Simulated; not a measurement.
**Charge state +1 of V_S in Li9S3N (Pm-3m)**

One charge state (+1) of a vacancy in Li9S3N (Pm-3m), run in a cell of 104 host atoms with 1 S taken out.

Calculated with an electronic-structure code; plane-wave PAW DFT, PBEsol; relaxation and single points of a defect supercell at fixed charge in a uniform background.

### 1. Set-up

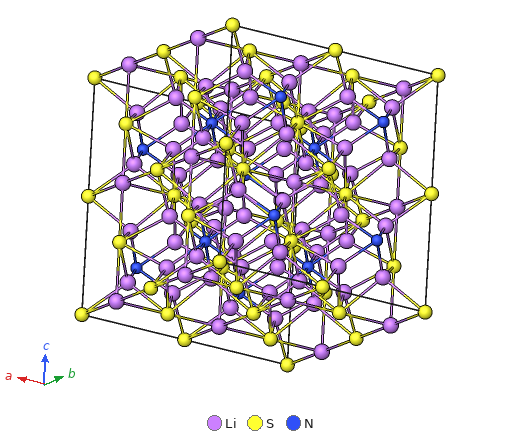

The cell as given, from a free direction (lithium purple, sulfur yellow, nitrogen blue). Some periodic images of atoms are drawn too.

The cell holds 103 atoms: 72 Li, 23 S and 8 N. Cell: a = 10.909 Å, b = 10.909 Å, c = 10.909 Å, α = 90.0°, β = 90.0°, γ = 90.0°. It derives from Li9S3N (space group Pm-3m). Nearest the centre at fractional (0.250, 0.500, 0.750): Li16 at 2.48 Å, Li19 at 2.48 Å, Li44 at 2.48 Å, Li40 at 2.48 Å, Li48 at 2.48 Å, Li41 at 2.48 Å, Li17 at 2.48 Å, Li21 at 2.48 Å. The cell carries charge +1.

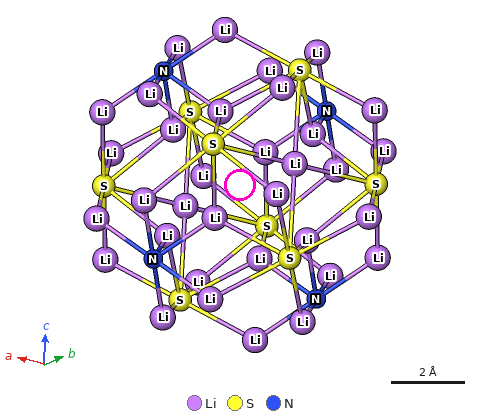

The atoms within 5 Å of the centre. A ring marks the centre wherever it is empty.

The host's dielectric constants go in as inputs: 4.54 for the electrons alone, 11.18 with the ions, from a response run on this crystal (DFPT, PBEsol) at that run's own cell.

The cell's shortest repeat is 10.9 Å.

Spin is on, and the cell's moment is fixed at 1 μB.

### 2. Relaxing the atoms, PBEsol

Each atom starts 0.05 Å or so off its site in a random direction: a symmetric start keeps its symmetry, and would miss off-centre moves and Jahn–Teller distortions. Forces are taken at one point at (¼, ¼, ¼). The cell holds 1 electron fewer than the neutral one, with a uniform background that keeps it neutral on the whole. The electron count is odd, so at least one spin is unpaired; this run locks the moment at 1 μB.

Input file qp1_M1.relax/input.yaml:

```yaml
crystal:
  lattice:
    - [5.45472802, 0.0, 0.0]
    - [0.0, 5.45472802, 0.0]
    - [0.0, 0.0, 5.45472802]
  atoms:
    - { symbol: Li, position: [0.78303726, 0.21696274, 0.78303726] }
    - { symbol: Li, position: [0.21696274, 0.21696274, 0.21696274] }
    - { symbol: Li, position: [0.78303726, 0.78303726, 0.78303726] }
    - { symbol: Li, position: [0.21696274, 0.78303726, 0.21696274] }
    - { symbol: Li, position: [0.78303726, 0.21696274, 0.21696274] }
    - { symbol: Li, position: [0.78303726, 0.78303726, 0.21696274] }
    - { symbol: Li, position: [0.5, 0.5, 0.5] }
    - { symbol: Li, position: [0.21696274, 0.78303726, 0.78303726] }
    - { symbol: Li, position: [0.21696274, 0.21696274, 0.78303726] }
    - { symbol: S, position: [0.5, 0.5, 0.0] }
    - { symbol: S, position: [0.0, 0.5, 0.5] }
    - { symbol: S, position: [0.5, 0.0, 0.5] }
    - { symbol: "N", position: [0.0, 0.0, 0.0] }
  supercell: [2, 2, 2]
  defects: [{ vacancy: 50 }]
total_charge: 1
basis:
  ecutwfc: 420
  xc_grid: 2
hamiltonian:
  xc: pbesol
kpoints:
  mp_grid: { grid: [1, 1, 1], shift: [0.25, 0.25, 0.25] }
magnetization:
  spin_polarized: true
  initial_magnetization: 1
  spin_locking: { lock_magnetization: hard }
scf:
  occupations: { method: fixed }
  max_iter: 60
output:
  forces: true
  charged_corrections: { epsilon: 4.54, static_epsilon: 11.18 }
relax:
  f_tol: 0.02
  max_steps: 80
  random_displacement: { amplitude: 0.05, seed: 3788 }
checkpoint:
  write: "../qp1_M1.relax.run"
  compress: false
  write_wavefunctions: true
  write_every: 100000
```

Launch:

```bash
$ dft run input.yaml --threads 4 --pin off --max-ram 7536MiB --backend cpu --events-out ev --progress --plain --runs-dir out
```

Numbers of over 12 decimals in the logs are rounded to 6 here.

Output:

```text
[... repeated set-up lines and file paths are left out, and long positions are rounded to six places ...]
Engine: dft, x86_64-unknown-linux-gnu
Pseudopotentials: kind: paw
Pseudopotential: Li, paw, valence charge 3, recommended cutoff 420 eV (normal), Li.paw
Pseudopotential: S, paw, valence charge 6, recommended cutoff 420 eV (normal), S.paw
Pseudopotential: N, paw, valence charge 5, recommended cutoff 420 eV (normal), N.paw
Functional definition: PBEsol
  exchange = pbesol_x
  correlation = pbesol_c
Crystal: 103 atoms, lattice volume = 1298.402 Å³
Basis set: ecut = 420 eV, 25413 PW (Γ), exchange–correlation on 150×150×150 points (8 copies of the dense FFT grid, shifted against one another)
Bands: 300, of which v1, the nominal top of the filled ones, is band 197 counted from 1 (196 counted from 0)
Symmetry: 1 space group operations
k-points: 1
Non-local potential: Li, projectors of the file, l = 0: 3, l = 1: 2, l = 2: 1
Non-local potential: S, projectors of the file, l = 0: 2, l = 1: 2, l = 2: 2
Non-local potential: N, projectors of the file, l = 0: 2, l = 1: 2, l = 2: 1
PAW form: soft (Blöchl's): semilocal exchange-correlation on the pseudo side does not see the compensation charge
PAW frozen core: S, regenerated for the run's functional, and the local potential with it (the file was generated under x = pbe(κ = 0.804, μ = 0.219515), c = pbe(β = 0.066725))
PAW frozen core: N, regenerated for the run's functional, and the local potential with it (the file was generated under x = pbe(κ = 0.804, μ = 0.219515), c = pbe(β = 0.066725))
PAW one-centre angular grid: Li, 110 points (default); XC on 64 Gauss nodes
PAW one-centre angular grid: S, 110 points (default); XC on 64 Gauss nodes
PAW one-centre angular grid: N, 110 points (default); XC on 64 Gauss nodes
Initial density: superposition of atomic densities (chi_scale 0.1, normalization cell, long waves kept (reshape's long-wave potential 0.23 eV rms))
Starting moments: Σ|m| = 1 μB on 103 of 103 sites
Initial wavefunctions: pseudopotential atomic-orbital guess
Functional: x = pbesol(κ = 0.804, μ = 0.123457), c = pbesol(β = 0.046)
SCF iter   1: F=—  HF=-38121.240603 eV  |F-HF|=—  |Δ(HF+E_count)|=         —  Δρ=2.18e-2 (↑2.06e-2 ↓2.18e-2)  dr2=5.16e1  dr2_m=3.72e-2  M=1.000 μB ∫|m|=1.006 μB  β_m=0.30  ethr=3.10e-3  ⟨swp⟩=5.0  Hψ=1810  notcnv=0  defer=198
preconditioner: auto → Resta (q_TF=auto, 2.236 Å⁻¹)  ε∞=3.2  [insulator: Δε(μ)=1.211 eV  Ē_g=10.979 eV  n_scr=250 (ndim 8)  ℏωp=16.3 eV  f_vac=0.000  ε∞_Penn≈3.2]
spin=Collinear: Resta preconditioning applied to the charge; magnetization (m = ρ↑ − ρ↓) channel mixes plain (no charge-response kernel on spin).
SCF iter   2: F=—  HF=-38110.883612 eV  |F-HF|=—  |Δ(HF+E_count)|=    1.04e1  Δρ=1.29e-2 (↑1.20e-2 ↓1.29e-2)  dr2=1.48e1  dr2_m=2.04e-2  M=1.000 μB ∫|m|=1.009 μB  β_m=0.43  ethr=3.10e-3  ⟨swp⟩=2.0  Hψ=878  notcnv=0  defer=194
SCF iter   3: F=—  HF=-38107.273270 eV  |F-HF|=—  |Δ(HF+E_count)|=    3.61e0  Δρ=6.77e-3 (↑6.40e-3 ↓6.77e-3)  dr2=3.10e0  dr2_m=4.48e-3  M=1.000 μB ∫|m|=1.019 μB  β_m=0.61  ethr=3.10e-3  ⟨swp⟩=2.0  Hψ=463  notcnv=0  defer=199
SCF iter   4: F=—  HF=-38106.451675 eV  |F-HF|=—  |Δ(HF+E_count)|=   8.22e-1  Δρ=1.07e-3 (↑1.07e-3 ↓1.07e-3)  dr2=7.91e-2  dr2_m=8.02e-5  M=1.000 μB ∫|m|=1.037 μB  β_m=0.68  ethr=7.89e-4  ⟨swp⟩=2.0  Hψ=671  notcnv=0  defer=201
SCF iter   5: F=—  HF=-38106.465274 eV  |F-HF|=—  |Δ(HF+E_count)|=   1.36e-2  Δρ=6.22e-4 (↑6.03e-4 ↓6.22e-4)  dr2=2.21e-2  dr2_m=1.90e-5  M=1.000 μB ∫|m|=1.039 μB  β_m=0.70  ethr=2.01e-5  ⟨swp⟩=3.0  Hψ=616  notcnv=0  defer=203
SCF iter   6: F=—  HF=-38106.466762 eV  |F-HF|=—  |Δ(HF+E_count)|=   1.49e-3  Δρ=3.63e-4 (↑3.50e-4 ↓3.63e-4)  dr2=8.12e-3  dr2_m=4.51e-6  M=1.000 μB ∫|m|=1.039 μB  β_m=0.62  ethr=5.63e-6  ⟨swp⟩=2.0  Hψ=613  notcnv=0  defer=203
SCF iter   7: F=—  HF=-38106.465403 eV  |F-HF|=—  |Δ(HF+E_count)|=   1.36e-3  Δρ=5.55e-5 (↑5.55e-5 ↓5.42e-5)  dr2=1.88e-4  dr2_m=2.67e-7  M=1.000 μB ∫|m|=1.038 μB  β_m=0.80  ethr=2.07e-6  ⟨swp⟩=2.0  Hψ=802  notcnv=0  defer=203
SCF iter   8: F=—  HF=-38106.465502 eV  |F-HF|=—  |Δ(HF+E_count)|=   9.98e-5  Δρ=3.27e-5 (↑3.18e-5 ↓3.27e-5)  dr2=6.97e-5  dr2_m=3.74e-8  M=1.000 μB ∫|m|=1.038 μB  β_m=0.68  ethr=4.80e-8  ⟨swp⟩=2.0  Hψ=601  notcnv=0  defer=203
SCF iter   9: F=-38106.465490 eV  HF=-38106.465494 eV  |F-HF|=4.40e-6  |Δ(HF+E_count)|=   7.83e-6  Δρ=1.00e-5 (↑9.69e-6 ↓1.00e-5)  dr2=6.73e-6  dr2_m=9.70e-9  M=1.000 μB ∫|m|=1.039 μB  ethr=2.54e-9  ⟨swp⟩=2.0  Hψ=1430  notcnv=0
SCF 1 converged in 9 iterations: F = -38106.465490 eV  dr2 = 6.73e-6
  greatest PAW one-centre occupation: 1.000 electrons in one spin orbital (limit 2), on the Li atom at site 82 (counted from 0), in its partial waves of l = 0
relax step   1: F+E_penalty+E_count = -38106.46549008 eV  Δ(F+E_penalty+E_count) = +0.000e0 eV  max|allowed force component| = 6.693e-1 eV/Å  Δτ_max = 0.0000 Å  (9 SCF iters, dr2 threshold 1.00e-5 eV, accepted)
[... the SCF cycles and remarks between the steps are left out from here to the last step ...]
relax step   2: F+E_penalty+E_count = -38107.30336002 eV  Δ(F+E_penalty+E_count) = -8.379e-1 eV  max|allowed force component| = 2.426e-1 eV/Å  Δτ_max = 0.1951 Å  (7 SCF iters, dr2 threshold 2.80e-5 eV, accepted)
relax step   3: F+E_penalty+E_count = -38107.46786833 eV  Δ(F+E_penalty+E_count) = -1.645e-1 eV  max|allowed force component| = 9.028e-3 eV/Å  Δτ_max = 0.0542 Å  (7 SCF iters, dr2 threshold 3.68e-6 eV, accepted)
iter 1 solved again at ethr=1.87e-10 eV; its pass at ethr=3.10e-3 eV (dr2=7.37e-7 eV) is discarded
SCF iter   1: F=—  HF=-38107.467868 eV  |F-HF|=—  |Δ(HF+E_count)|=         —  Δρ=3.89e-6 (↑3.72e-6 ↓3.89e-6)  dr2=7.38e-7  dr2_m=3.88e-9  M=1.000 μB ∫|m|=1.037 μB  β_m=0.30  ethr=1.87e-10  ⟨swp⟩=1.0  Hψ=1371  notcnv=0  defer=196
SCF iter   2: F=—  HF=-38107.467868 eV  |F-HF|=—  |Δ(HF+E_count)|=   5.10e-8  Δρ=2.34e-6 (↑2.25e-6 ↓2.34e-6)  dr2=2.40e-7  dr2_m=2.39e-9  M=1.000 μB ∫|m|=1.037 μB  β_m=0.43  ethr=1.87e-10  ⟨swp⟩=2.0  Hψ=604  notcnv=0  defer=196
iter 3 did not close the SCF: its close was put off for a magnetic moment that had not settled (scf_convergence_deferred on its scf_iter line)
SCF iter   3: F=-38107.467869 eV  HF=-38107.467869 eV  |F-HF|=4.41e-8  |Δ(HF+E_count)|=   1.27e-7  Δρ=1.27e-6 (↑1.23e-6 ↓1.27e-6)  dr2=8.09e-8  dr2_m=7.77e-10  M=1.000 μB ∫|m|=1.037 μB  β_m=0.60  ethr=2.54e-11  ⟨swp⟩=3.0  Hψ=1171  notcnv=0
SCF iter   4: F=-38107.467869 eV  HF=-38107.467869 eV  |F-HF|=7.28e-12  |Δ(HF+E_count)|=   5.67e-8  Δρ=1.88e-7 (↑1.72e-7 ↓1.88e-7)  dr2=1.87e-9  dr2_m=1.56e-11  M=1.000 μB ∫|m|=1.037 μB  ethr=2.06e-11  ⟨swp⟩=1.0  Hψ=1199  notcnv=0
SCF 4 converged in 4 iterations: F = -38107.467869 eV  dr2 = 1.87e-9
relax step   4: F+E_penalty+E_count = -38107.46786863 eV  Δ(F+E_penalty+E_count) = -3.041e-7 eV  max|allowed force component| = 8.950e-3 eV/Å  Δτ_max = 0.0000 Å  (4 SCF iters, accepted)
NSCF: frozen V_eff on 1 k-points
the band table was solved once a step of the walk had ended and its energy, with any forces and stress, was formed, with the checks that follow a solve (2983 applications of the Hamiltonian). They found nothing against the state; [...]
SCF converged after 4 iterations
Magnetization: 1.0000 μB (197.0000 up, 196.0000 down)
Absolute magnetization: 1.0370 μB (∫|ρ↑−ρ↓|, with the PAW one-centre terms)
Spin contamination: 0.0036 ħ² per cell (⟨S²⟩ above its minimum at these occupations)
Per-site moments (μB) at R_I (Å): [(0.00014645, 0.845138), (0.000373715, 0.845287), (7.865672967434192e-5, 0.851002), [... 100 left out ...]
Free energy (F): -38107.467869 eV
Harris-Foulkes:  -38107.467869 eV  (|F-HF|=7.28e-12)
Internal energy: -38107.467869 eV  (E = F + TS)
E sigma→0 (E₀):  -38107.467869 eV
Fermi energy:    4.375432 (↑ 4.375432, ↓ 3.455417) eV
--- Per-component energies (eV) ---
  E_band       = -5988.052269
  E_kinetic    = 5135.220930
  E_local      = -13066.964368  (includes V_loc(G=0)·N_el)
  E_nonlocal   = -1364.461304
  E_hartree    = 4041.178668
  E_xc         = -3494.358340
  E_vxc        = -3667.199153  (∫ρ·V_xc dr)
  E_paw        = -15826.235844  (= ΣΔE_a)
  E_vpaw       = -1107.008017  (= ΣTr[D̂ρ^β])
  E_aug_tail   = 0.002184  (compensation charges beyond the density's cutoff)
  E_ewald      = -13533.499420
  E_core_change = 1.649625  (= ΣΔE_core)
  E_smearing   = -0.000000  (= −TS)
  E_closure    = 0.000000  (closes the sum)
  E_deformation_potential = 13.865242  (in the stress; not in F)
  Σ components = -38107.467869   (vs F -38107.467869, Δ=0.00e0)
--- Forces (eV/Å), atoms counted from 1 ---
  atom   1  Li    -0.00454758     0.00151412     0.00408885
  atom   2  Li    -0.00322628    -0.00033817     0.00717522
  [... 13 atoms left out ...]
  atom  16  Li     0.00029701    -0.00398699    -0.00305161
  atom  17  Li    -0.00039303    -0.00214913    -0.00058513
  [... 1 atom left out ...]
  atom  19  Li     0.00353001    -0.00265347     0.00131822
  atom  20  Li    -0.00119175     0.00213062     0.00087909
  atom  21  Li    -0.00248342     0.00254034     0.00237449
  [... 18 atoms left out ...]
  atom  40  Li    -0.00052627    -0.00095137     0.00708462
  atom  41  Li    -0.00347974     0.00565534     0.00129709
  [... 2 atoms left out ...]
  atom  44  Li     0.00190753    -0.00253293    -0.00251399
  [... 1 atom left out ...]
  atom  46  Li    -0.00011113     0.00331632     0.00111215
  [... 1 atom left out ...]
  atom  48  Li    -0.00561162    -0.00202995     0.00395243
  [... 55 atoms left out ...]
  max |Σ_I F_I| component: 1.93e-5 eV/Å
--- Charged-cell corrections in eV (Makov–Payne, q = +1.000 e, ε = 11.180) ---
  F (periodic)     = -38107.467869  (uncorrected; the corrections below are reported, never added to it)
  E_corr1          = +0.167487  (monopole, q²α_M/2εL)
  F Makov-Payne    = -38107.300381  (F + E_corr1; no measured alignment; for a localised charge, not one spread in a band: unchecked)
  no potential alignment in this run, which stands beside a crystal: run the host's input off dft write-host-input, and read the two finished runs by dft place-levels (neither reads a slab, a wire or a sheet, whose cell leaves a vacuum)
--- Band table (eV) ---
  k-point 0 ↑: bands = ["-41.6798", "-41.6761", "-41.6700", "-41.6700", [... 292 left out ...] "11.6002", "11.6026", "11.6849", "11.7053"]
  k-point 0 ↓: bands = ["-41.6701", "-41.6692", "-41.6692", "-41.6687", [... 292 left out ...] "11.6127", "11.6459", "11.7197", "11.7377"]
--- Relaxed structure (4 steps of the walk, 4 accepted, 0 SCFs on fresh bases) ---
  F+E_penalty+E_count = -38107.46786863 eV   max|allowed force component| = 8.950e-3 eV/Å
  atoms:
    - { symbol: Li, position: [0.391887, 0.108363, 0.391172] }
    - { symbol: Li, position: [0.107944, 0.108444, 0.108690] }
    [... 13 atoms left out ...]
    - { symbol: Li, position: [0.396445, 0.385349, 0.897283] }
    - { symbol: Li, position: [0.102908, 0.385438, 0.603399] }
    [... 1 atom left out ...]
    - { symbol: Li, position: [0.396433, 0.385913, 0.603779] }
    - { symbol: Li, position: [0.250063, 0.233274, 0.750098] }
    - { symbol: Li, position: [0.103174, 0.385181, 0.897139] }
    [... 18 atoms left out ...]
    - { symbol: Li, position: [0.396811, 0.614357, 0.896585] }
    - { symbol: Li, position: [0.102889, 0.614386, 0.603288] }
    [... 2 atoms left out ...]
    - { symbol: Li, position: [0.396564, 0.614781, 0.602971] }
    [... 1 atom left out ...]
    - { symbol: Li, position: [0.249777, 0.766188, 0.749917] }
    [... 1 atom left out ...]
    - { symbol: Li, position: [0.102978, 0.614176, 0.896485] }
    [... 55 atoms left out ...]
```

The job ended after 1.8 min (4 threads of Intel Xeon 6975P-C (Granite Rapids), shared host; peak memory 4.1 GiB; 7 min of CPU time).

Relaxation path:

```csv
step,energy less that of the first step (eV),largest force component (eV/Å)
1,0.0000,0.6693
2,-0.8379,0.2426
3,-1.0024,0.0090
4,-1.0024,0.0089
```

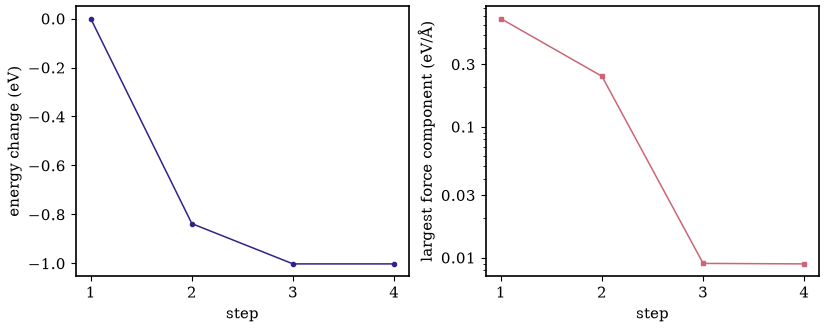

Energy and largest force along the relaxation.

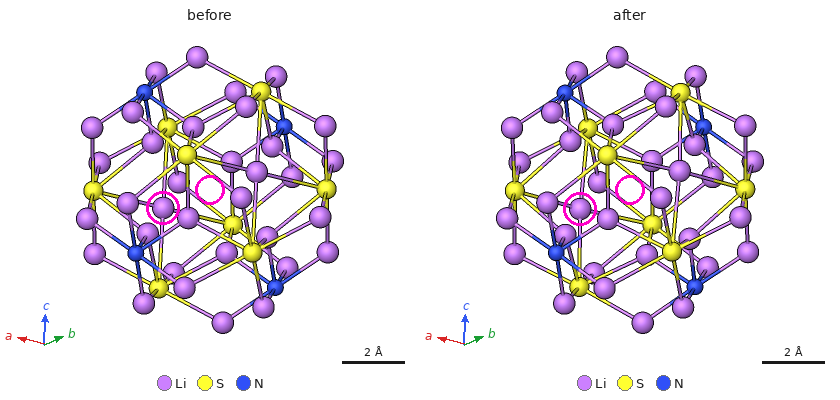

Before and after: the atoms that start within 5 Å of the centre. Li20, which moves most, is ringed if it is among them. A ring with no atom in it marks the empty centre.

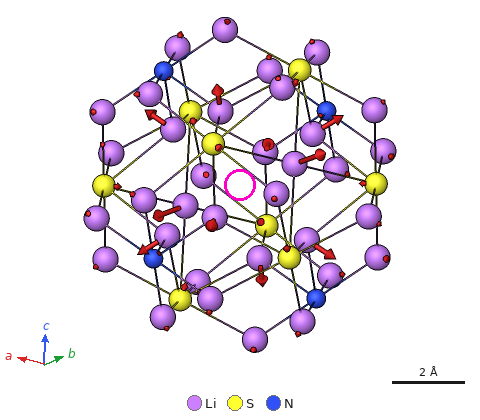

Displacements in the relaxation from the typed sites near the centre, exaggerated, the mean shift taken out; the longest in the cell stands for 0.18 Å. A ring marks the centre wherever it is empty.

The atoms that moved most (Å, from the sites as typed, ahead of the random displacement, the mean shift of all atoms taken out):

```
atom      dx      dy      dz  length
Li20   0.003  -0.181  -0.001   0.181
Li46   0.000   0.178  -0.003   0.178
Li44   0.057   0.070  -0.062   0.110
Li16   0.056  -0.066   0.061   0.106
Li21  -0.056  -0.068   0.059   0.106
Li41  -0.059   0.066  -0.058   0.106
Li17  -0.058  -0.065  -0.057   0.104
Li40   0.060   0.066   0.053   0.104
```

The largest force component ends at 0.0089 eV/Å, within the tolerance of 0.02 eV/Å. The energy fell by 1.00 eV, counted from the randomly displaced start.

Neighbours of the ideal centre at the end:

```csv
atom,distance (Å)
Li19,2.578
Li48,2.584
Li40,2.584
Li41,2.587
Li17,2.587
Li44,2.588
Li16,2.588
Li21,2.591
```

(Continued in part 2 of 2.)

[Logs are printed without paths, hosts, clocks, repeated set-up lines and the standing remarks that a program may print on its own settings, such as how far it seeks lower states.]

[Hosts, paths, dates, database ids (printed as entryN), source tags and the programs' standing remarks are cut or masked in the printed files.]

[A defect's name tells the site on which it was built; relaxed atoms can leave that site.]

[For some hosts the program warned that the k-mesh of the response run may be too coarse for force constants and the static dielectric constant; such warnings are not shown here.]
